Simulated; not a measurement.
# TaSe₂: simulated valence spectra at two photon energies

TaSe₂, hexagonal, space group P6₃/mmc (No. 194), with a = 3.430 Å and c = 12.710 Å. Computed with LDA (a plane-wave cutoff of 420 eV and 12 × 12 × 2 k-points); the density of states was taken on 12 × 12 × 4 k-points. Each shell's density of states is weighted with its atomic cross section and its angular factor (unpolarised light, analyser at 60°) and broadened (Gaussian of 0.6 eV, Lorentzian of 0.2 eV growing by 0.03 eV per eV of depth).

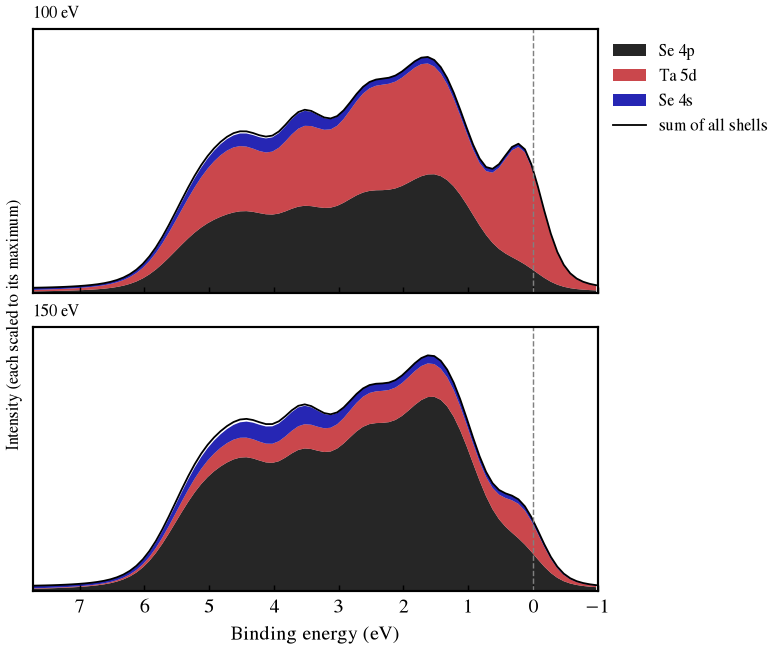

At 100 eV the plotted intensity is a mix of Ta 5d (48 %) and Se 4p (46 %). At 150 eV the plotted intensity is mainly Se 4p (78 %) with Ta 5d (15 %). The share of Se 4p grows the most on going to the higher photon energy. Between 100 and 150 eV the cross section per electron falls by a factor of 6.4 for Ta 5d and of 1.3 for Se 4p. Another strong line lies outside the plot: Se 4s at 12.5 eV.

Measured spectra hold satellites and a background too, and their peaks are shifted by self-energy effects. The run has no spin–orbit coupling, which matters for Ta.

Cost of the run (SCF, fields at the nuclei and DOS, LDA, TaSe2, 6 atoms, k-mesh 12×12×2, cutoff 420 eV, dense mesh 12×12×4): 10 s of wall time on 4 threads of Arm Neoverse V1, shared host.
